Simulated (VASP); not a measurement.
## Al2Pt: accuracy against cost in the smearing and PAW data sets

A convergence test on Al2Pt: the smearing and PAW data sets. The atoms are off their equilibrium sites, so that forces can be compared too. The series runs use PBE. The smearing tried: ISMEAR = 0, SIGMA = 0.01; ISMEAR = 0, SIGMA = 0.05; ISMEAR = 0, SIGMA = 0.1; ISMEAR = 0, SIGMA = 0.2; ISMEAR = 0, SIGMA = 0.5; ISMEAR = 2, SIGMA = 0.01; ISMEAR = 2, SIGMA = 0.05; ISMEAR = 2, SIGMA = 0.1; ISMEAR = 2, SIGMA = 0.2; ISMEAR = 2, SIGMA = 0.5; ISMEAR = -5. The PAW data sets tried: minimal 64: Al Pt; recommended 54: Al Pt; semicore 64: Al Pt_pv; gw 64: Al_GW Pt_sv_GW. The atoms of the start are displaced at random from the sites of a Fm-3m cell.

Method: PBE; plane waves and PAW (Al, Pt), in the first sound run; inputs show where later runs differ, in VASP 6.6.1.

The database entry behind the starting cell differs from later determinations by our own check (0.1 to 0.3 % short, probably kX units), so it need not match the best structure at ambient conditions.

### 1. The starting structure

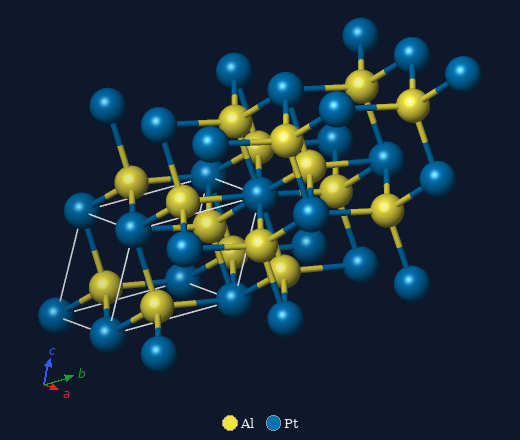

The cell as given, slightly off an axis (aluminium yellow, platinum blue). 2×2×2 cells are drawn. Some periodic images of atoms are drawn too.

### 2. Smearing: ISMEAR = 0, SIGMA = 0.01

Smearing steadies the sum over the Fermi surface at the price of an entropy term. PBE, the usual starting point, adds the gradient of the density.

INCAR reads:

```
SYSTEM = Al2Pt
PREC = Accurate
ENCUT = 400
EDIFF = 1E-06
NELM = 100
ISMEAR = 0
SIGMA = 0.01
LREAL = .FALSE.
ALGO = Normal
GGA = PE
NBANDS = 14
LASPH = .TRUE.
LORBIT = 11
LWAVE = .FALSE.
LCHARG = .FALSE.
KPAR = 4
ISIF = 2
```

POSCAR reads:

```
Al2Pt
1.0
    0.0000000000      2.9550000000      2.9550000000
    2.9550000000      0.0000000000      2.9550000000
    2.9550000000      2.9550000000      0.0000000000
Al Pt
2 1
Direct
    0.2617280000      0.2349500000      0.2443600000
    0.7540240000      0.7533590000      0.7435730000
    0.0010320000     -0.0011870000      0.0064700000
```

KPOINTS reads:

```
Automatic mesh
0
Gamma
8 8 8
0 0 0
```

PAW data sets: Al and Pt (PBE family, release 64).

Run with:

```console
$ mpirun -np 4 vasp_std
```

The log of the run:

```text
[banner, memory and clock lines left out]
running    4 mpi-ranks, on    1 nodes
 distrk:  each k-point on    1 cores,    4 groups
 distr:  one band on    1 cores,    1 groups

 POSCAR found type information on POSCAR AlPt
 POSCAR found :  2 types and       3 ions
 LDA part: xc-table for (Slater+PW92), standard interpolation
 POSCAR, INCAR and KPOINTS ok, starting setup
 FFT: planning ... GRIDC
 FFT: planning ... GRID_SOFT
 FFT: planning ... GRID
 WAVECAR not read
 entering main loop
       N       E                     dE             d eps       ncg     rms          rms(c)
DAV:   2    -0.155671319567E+02   -0.53052E+02   -0.47476E+02  8882   0.153E+02
DAV:   3    -0.167692724301E+02   -0.12021E+01   -0.11928E+01  9328   0.221E+01
DAV:   4    -0.167787531171E+02   -0.94807E-02   -0.94798E-02  8396   0.233E+00
DAV:   5    -0.167789172156E+02   -0.16410E-03   -0.16410E-03  9586   0.319E-01    0.857E+00
DAV:   6    -0.163182281861E+02    0.46069E+00   -0.20620E+00  8234   0.133E+01    0.224E+00
DAV:   7    -0.162391301664E+02    0.79098E-01   -0.15822E-01  8072   0.379E+00    0.167E+00
DAV:   8    -0.162097074770E+02    0.29423E-01   -0.29584E-02  8590   0.151E+00    0.251E-01
DAV:   9    -0.162097246696E+02   -0.17193E-04   -0.15905E-03  8966   0.352E-01    0.157E-01
DAV:  10    -0.162098684074E+02   -0.14374E-03   -0.29460E-04  8090   0.126E-01    0.181E-02
DAV:  11    -0.162098676623E+02    0.74504E-06   -0.23251E-05  8972   0.444E-02    0.622E-03
DAV:  12    -0.162098692304E+02   -0.15681E-05   -0.33403E-06  8350   0.123E-02    0.325E-03
DAV:  13    -0.162098693783E+02   -0.14793E-06   -0.53958E-07  6076   0.475E-03
   1 F= -.16209869E+02 E0= -.16209816E+02  d E =-.107028E-03
```

Elapsed: 21 s, on 4 MPI ranks of AMD EPYC 9R14 (Zen 4), shared host; peak memory 0.93 GiB; 80 s of CPU time.

Lines that name or quote the potential files are left out of all logs, and their timing lines are given in words.

OUTCAR, selected parts (step 2):

```text
ion  position               nearest neighbor table
   1  0.262  0.235  0.244-   3 2.51   3 2.52   3 2.60   3 2.61   2 2.90   2 2.92   2 2.93   2 2.98
                             2 2.99   2 3.01
   2  0.754  0.753  0.744-   3 2.52   3 2.57   3 2.57   3 2.58   1 2.90   1 2.92   1 2.93   1 2.98
                             1 2.99   1 3.01
   3  0.001  0.999  0.006-   1 2.51   2 2.52   1 2.52   2 2.57   2 2.57   2 2.58   1 2.60   1 2.61

  LATTYP: Found a face centered cubic cell.
 ALAT       =     5.9100000000

 Subroutine GETGRP returns: Found  1 space group operations
 (whereof  1 operations were pure point group operations)

The static configuration has the point symmetry C_1 .

 Found    260 irreducible k-points:

   k-points           NKPTS =    260   k-points in BZ     NKDIM =    260   number of bands    NBANDS=     14

   dimension x,y,z NGX =    28 NGY =   28 NGZ =   28
   dimension x,y,z NGXF=    56 NGYF=   56 NGZF=   56

   ENCUT  =  400.0 eV  29.40 Ry    5.42 a.u.   6.81  6.81  6.81*2*pi/ulx,y,z

   NELECT =      16.0000    total number of electrons

 k-points in reciprocal lattice and weights: Automatic mesh
   0.00000000  0.00000000  0.00000000       0.002
   0.12500000  0.00000000  0.00000000       0.004
   0.00000000  0.12500000  0.00000000       0.004
   0.00000000  0.00000000  0.12500000       0.004
   0.12500000  0.12500000  0.12500000       0.004
   0.25000000  0.00000000  0.00000000       0.004
   0.00000000  0.25000000  0.00000000       0.004
   0.00000000  0.00000000  0.25000000       0.004
   0.25000000  0.25000000  0.25000000       0.004
[...]
0.25000000 -0.25000000  0.50000000       0.004
   0.50000000  0.25000000 -0.25000000       0.004

 average (electrostatic) potential at core
       1 -72.4233       2 -72.4246       3 -66.6227

 E-fermi :   7.8585

 k-point     1 :       0.0000    0.0000    0.0000
  band No.  band energies     occupation
    ...
      2       2.8204      2.00000
      3       2.8291      2.00000
      4       2.8866      2.00000
      5       4.1987      2.00000
      6       4.2050      2.00000
      7      10.8422      0.00000
      8      11.6587      0.00000
      9      11.7005      0.00000
     10      11.7748      0.00000
     11      13.2960      0.00000
    ...

 k-point     2 :       0.1250    0.0000    0.0000
  band No.  band energies     occupation
    ...
      2       2.7031      2.00000
      3       2.9016      2.00000
      4       2.9518      2.00000
      5       4.1747      2.00000
      6       4.1793      2.00000
      7       9.5137      0.00000
      8      11.0511      0.00000
      9      11.2103      0.00000
     10      11.2529      0.00000
     11      13.7628      0.00000
    ...

 k-point     3 :       0.0000    0.1250    0.0000
  band No.  band energies     occupation
    ...
      2       2.7590      2.00000
      3       2.8860      2.00000
      4       2.8937      2.00000
      5       4.1810      2.00000
      6       4.1889      2.00000
      7       9.6072      0.00000
      8      11.0968      0.00000
      9      11.1356      0.00000
     10      11.2667      0.00000
     11      13.6517      0.00000
    ...

  Total        0.8513965      0.7760031      0.8147778      0.2932989      0.4557744     -0.2246784
  in kB       26.4326077     24.0919309     25.2957366      9.1058107     14.1500521     -6.9754045
  external PRESSURE =      25.2734251 kB  Pullay stress =       0.0000000 kB

  energy-cutoff  :      400.00
  volume of cell :       51.61
      direct lattice vectors                 reciprocal lattice vectors
     0.000000000  2.955000000  2.955000000    -0.169204738  0.169204738  0.169204738
     2.955000000  0.000000000  2.955000000     0.169204738 -0.169204738  0.169204738
     2.955000000  2.955000000  0.000000000     0.169204738  0.169204738 -0.169204738

 POSITION                                       TOTAL-FORCE (eV/Angst)
 -----------------------------------------------------------------------------------
      1.41636      1.49549      1.46768         0.429206     -0.004666      0.094313
      4.42343      4.42540      4.45432         0.030077      0.173307     -0.157288
      2.97061      0.02217      2.95454        -0.459283     -0.168641      0.062975
 -----------------------------------------------------------------------------------
    total drift:                               -0.000348     -0.000063      0.000050

  FREE ENERGIE OF THE ION-ELECTRON SYSTEM (eV)
  ---------------------------------------------------
  free  energy   TOTEN  =       -16.2098693783 eV

  energy  without entropy=      -16.2097623505  energy(sigma->0) =      -16.20981586

 total charge
# of ion       s       p       d       tot
------------------------------------------
    1        0.402   0.364   0.000   0.766
    2        0.401   0.364   0.000   0.765
    3        0.832   0.723   8.169   9.724
--------------------------------------------------
tot          1.635   1.451   8.169  11.255

[... 3 further parts left out ...]
```

This step gave:

| Item | Value |
| --- | --- |
| electronic steps | 13 |
| electrons | 16 |
| bands | 14 |
| irreducible k points | 260 |
| symmetry operations | 1 |
| free energy (TOTEN) | -16.21 eV |
| energy at zero smearing | -16.21 eV |
| Fermi energy | 7.859 eV |
| pressure | 2.527 GPa |
| metallic | yes |

The series starts at -5.4033 eV an atom and 2.53 GPa, after 13 cycles in 21 s. The entropy term T·S comes to 0.04 meV an atom in size.

### 3. Smearing: ISMEAR = 0, SIGMA = 0.05

INCAR, as its differences from that of step 2:

```diff
@@ -6,3 +6,3 @@
 ISMEAR = 0
-SIGMA = 0.01
+SIGMA = 0.05
 LREAL = .FALSE.
```

POSCAR is that of step 2.

KPOINTS is that of step 2.

Run with:

```console
$ mpirun -np 4 vasp_std
```

The log of the run:

```text
[... set-up lines as in an earlier step ...]
 entering main loop
       N       E                     dE             d eps       ncg     rms          rms(c)
DAV:   1     0.374842930214E+02    0.37484E+02   -0.57076E+03  7672   0.776E+02
DAV:   2    -0.155683039196E+02   -0.53053E+02   -0.47481E+02  8882   0.153E+02
DAV:   3    -0.167707681851E+02   -0.12025E+01   -0.11935E+01  9328   0.221E+01
DAV:   4    -0.167802500881E+02   -0.94819E-02   -0.94807E-02  8396   0.233E+00
[...]
DAV:  11    -0.162109167837E+02   -0.23200E-06   -0.24280E-05  8840   0.448E-02    0.618E-03
DAV:  12    -0.162109182663E+02   -0.14827E-05   -0.35383E-06  8428   0.133E-02    0.323E-03
DAV:  13    -0.162109183902E+02   -0.12386E-06   -0.56738E-07  6034   0.476E-03
   1 F= -.16210918E+02 E0= -.16209936E+02  d E =-.196475E-02
```

Elapsed: 20 s, on 4 MPI ranks; peak memory 0.93 GiB; 78 s of CPU time.

Parts of OUTCAR (step 3):

```text
  Total        0.8345515      0.8024226      0.8185860      0.3055299      0.4414060     -0.2345899
  in kB       25.9096338     24.9121532     25.4139667      9.4855348     13.7039696     -7.2831199
  external PRESSURE =      25.4119179 kB  Pullay stress =       0.0000000 kB

 POSITION                                       TOTAL-FORCE (eV/Angst)
 -----------------------------------------------------------------------------------
      1.41636      1.49549      1.46768         0.432572     -0.005759      0.097770
      4.42343      4.42540      4.45432         0.025072      0.174245     -0.160713
      2.97061      0.02217      2.95454        -0.457643     -0.168486      0.062943
 -----------------------------------------------------------------------------------
    total drift:                               -0.000367     -0.000069      0.000051

  FREE ENERGIE OF THE ION-ELECTRON SYSTEM (eV)
  ---------------------------------------------------
  free  energy   TOTEN  =       -16.2109183902 eV

  energy  without entropy=      -16.2089536394  energy(sigma->0) =      -16.20993601

[... 2 parts as in an earlier step ...]

[... 1 further part left out ...]
[key lines of the parts left out:]
E-fermi :   7.8590
```

Against the run before the energy at zero width moves by -0.04 meV an atom and the pressure by +0.01 GPa, after 13 cycles in 20 s. The entropy term T·S comes to 0.65 meV an atom in size.

### 4. Smearing: ISMEAR = 0, SIGMA = 0.1

INCAR, as its differences from that of step 3:

```diff
@@ -6,3 +6,3 @@
 ISMEAR = 0
-SIGMA = 0.05
+SIGMA = 0.1
 LREAL = .FALSE.
```

POSCAR is that of step 3.

KPOINTS is that of step 3.

Run with:

```console
$ mpirun -np 4 vasp_std
```

The log of the run:

```text
[... set-up lines as in an earlier step ...]
 entering main loop
       N       E                     dE             d eps       ncg     rms          rms(c)
DAV:   1     0.374823983138E+02    0.37482E+02   -0.57076E+03  7672   0.776E+02
DAV:   2    -0.155717731928E+02   -0.53054E+02   -0.47476E+02  8882   0.153E+02
DAV:   3    -0.167744409109E+02   -0.12027E+01   -0.11941E+01  9328   0.221E+01
DAV:   4    -0.167839130216E+02   -0.94721E-02   -0.94710E-02  8396   0.233E+00
[...]
DAV:  11    -0.162136892093E+02    0.11409E-06   -0.24047E-05  8870   0.449E-02    0.617E-03
DAV:  12    -0.162136907506E+02   -0.15413E-05   -0.35317E-06  8386   0.129E-02    0.316E-03
DAV:  13    -0.162136908707E+02   -0.12018E-06   -0.54630E-07  6064   0.471E-03
   1 F= -.16213691E+02 E0= -.16210020E+02  d E =-.734119E-02
```

Run time: 21 s. Hardware: 4 MPI ranks; peak memory 0.93 GiB; 79 s of CPU time.

Parts of OUTCAR (step 4):

```text
  Total        0.8191904      0.8226948      0.8309151      0.3019434      0.4437408     -0.2285164
  in kB       25.4327289     25.5415279     25.7967371      9.3741871     13.7764558     -7.0945618
  external PRESSURE =      25.5903313 kB  Pullay stress =       0.0000000 kB

 POSITION                                       TOTAL-FORCE (eV/Angst)
 -----------------------------------------------------------------------------------
      1.41636      1.49549      1.46768         0.433883     -0.010314      0.101766
      4.42343      4.42540      4.45432         0.022786      0.178614     -0.164596
      2.97061      0.02217      2.95454        -0.456669     -0.168300      0.062830
 -----------------------------------------------------------------------------------
    total drift:                               -0.000371     -0.000072      0.000052

  FREE ENERGIE OF THE ION-ELECTRON SYSTEM (eV)
  ---------------------------------------------------
  free  energy   TOTEN  =       -16.2136908707 eV

  energy  without entropy=      -16.2063496837  energy(sigma->0) =      -16.21002028

[... 2 parts as in an earlier step ...]

[... 1 further part left out ...]
[key lines of the parts left out:]
E-fermi :   7.8683
```

Against the run before the energy at zero width moves by -0.03 meV an atom and the pressure by +0.02 GPa, after 13 cycles in 21 s. The entropy term T·S comes to 2.45 meV an atom in size.

### 5. Smearing: ISMEAR = 0, SIGMA = 0.2

INCAR, as its differences from that of step 4:

```diff
@@ -6,3 +6,3 @@
 ISMEAR = 0
-SIGMA = 0.1
+SIGMA = 0.2
 LREAL = .FALSE.
```

POSCAR is that of step 4.

KPOINTS is that of step 4.

Run with:

```console
$ mpirun -np 4 vasp_std
```

The log of the run:

```text
[... set-up lines as in an earlier step ...]
 entering main loop
       N       E                     dE             d eps       ncg     rms          rms(c)
DAV:   1     0.374751674757E+02    0.37475E+02   -0.57076E+03  7672   0.776E+02
DAV:   2    -0.155844343586E+02   -0.53060E+02   -0.47479E+02  8882   0.153E+02
DAV:   3    -0.167869607500E+02   -0.12025E+01   -0.11946E+01  9328   0.221E+01
DAV:   4    -0.167964159537E+02   -0.94552E-02   -0.94542E-02  8396   0.233E+00
[...]
DAV:  11    -0.162245655889E+02    0.46251E-06   -0.23916E-05  8918   0.449E-02    0.617E-03
DAV:  12    -0.162245671690E+02   -0.15801E-05   -0.35231E-06  8320   0.127E-02    0.313E-03
DAV:  13    -0.162245672889E+02   -0.11994E-06   -0.53874E-07  6130   0.469E-03
   1 F= -.16224567E+02 E0= -.16210378E+02  d E =-.283776E-01
```

Run time: 21 s. Hardware: 4 MPI ranks; peak memory 0.93 GiB.

Parts of OUTCAR (step 5):

```text
  Total        0.8218419      0.8351528      0.8409538      0.2862245      0.4262956     -0.2122957
  in kB       25.5150487     25.9283023     26.1084020      8.8861756     13.2348502     -6.5909702
  external PRESSURE =      25.8505843 kB  Pullay stress =       0.0000000 kB

 POSITION                                       TOTAL-FORCE (eV/Angst)
 -----------------------------------------------------------------------------------
      1.41636      1.49549      1.46768         0.441043     -0.016132      0.107902
      4.42343      4.42540      4.45432         0.016550      0.184875     -0.170894
      2.97061      0.02217      2.95454        -0.457594     -0.168742      0.062992
 -----------------------------------------------------------------------------------
    total drift:                               -0.000374     -0.000073      0.000053

  FREE ENERGIE OF THE ION-ELECTRON SYSTEM (eV)
  ---------------------------------------------------
  free  energy   TOTEN  =       -16.2245672889 eV

  energy  without entropy=      -16.1961896884  energy(sigma->0) =      -16.21037849

[... 2 parts as in an earlier step ...]

[... 1 further part left out ...]
[key lines of the parts left out:]
E-fermi :   7.8966
```

Against the run before the energy at zero width moves by -0.12 meV an atom and the pressure by +0.03 GPa, after 13 cycles in 21 s. The entropy term T·S comes to 9.46 meV an atom in size.

### 6. Smearing: ISMEAR = 0, SIGMA = 0.5

INCAR, as its differences from that of step 5:

```diff
@@ -6,3 +6,3 @@
 ISMEAR = 0
-SIGMA = 0.2
+SIGMA = 0.5
 LREAL = .FALSE.
```

POSCAR is that of step 5.

KPOINTS is that of step 5.

Run with:

```console
$ mpirun -np 4 vasp_std
```

The log of the run:

```text
[... set-up lines as in an earlier step ...]
 entering main loop
       N       E                     dE             d eps       ncg     rms          rms(c)
DAV:   1     0.374246159199E+02    0.37425E+02   -0.57076E+03  7672   0.776E+02
DAV:   2    -0.156595553362E+02   -0.53084E+02   -0.47533E+02  8882   0.153E+02
DAV:   3    -0.168618822406E+02   -0.12023E+01   -0.11948E+01  9328   0.221E+01
DAV:   4    -0.168713401056E+02   -0.94579E-02   -0.94567E-02  8396   0.233E+00
[...]
DAV:  11    -0.162936996972E+02    0.59162E-06   -0.24259E-05  8924   0.453E-02    0.626E-03
DAV:  12    -0.162937013202E+02   -0.16231E-05   -0.36017E-06  8314   0.127E-02    0.314E-03
DAV:  13    -0.162937014467E+02   -0.12643E-06   -0.54452E-07  6136   0.474E-03
   1 F= -.16293701E+02 E0= -.16215138E+02  d E =-.157126E+00
```

It took 21 s on 4 MPI ranks; peak memory 0.93 GiB.

From OUTCAR (step 6):

```text
  Total        0.8657145      0.8786036      0.8840495      0.2796670      0.4179261     -0.2059256
  in kB       26.8771272     27.2772821     27.4463582      8.6825925     12.9750064     -6.3932014
  external PRESSURE =      27.2002558 kB  Pullay stress =       0.0000000 kB

 POSITION                                       TOTAL-FORCE (eV/Angst)
 -----------------------------------------------------------------------------------
      1.41636      1.49549      1.46768         0.447247     -0.018949      0.111385
      4.42343      4.42540      4.45432         0.012637      0.188534     -0.174727
      2.97061      0.02217      2.95454        -0.459883     -0.169585      0.063342
 -----------------------------------------------------------------------------------
    total drift:                               -0.000376     -0.000074      0.000053

  FREE ENERGIE OF THE ION-ELECTRON SYSTEM (eV)
  ---------------------------------------------------
  free  energy   TOTEN  =       -16.2937014467 eV

  energy  without entropy=      -16.1365752128  energy(sigma->0) =      -16.21513833

[... 2 parts as in an earlier step ...]

[... 1 further part left out ...]
[key lines of the parts left out:]
E-fermi :   7.9243
```

Against the run before the energy at zero width moves by -1.59 meV an atom and the pressure by +0.13 GPa, after 13 cycles in 21 s. The entropy term T·S comes to 52.38 meV an atom in size.

(Continued in part 2 of 3.)

[Lines on the potential files, build, host, timing and source positions are cut from VASP's logs without a mark.]

[Logs are printed without paths, hosts, clocks, repeated set-up lines and the standing remarks that a program may print on its own settings, such as how far it seeks lower states.]

[Hosts, paths, dates, database ids (printed as entryN), source tags and the programs' standing remarks are cut or masked in the printed files.]

[A measured line is paired with the nearest computed mode of its activity, which favours agreement.]

[In band tables of VASP the shares of atoms and orbitals are scaled to a sum of 1 inside the atoms' spheres.]
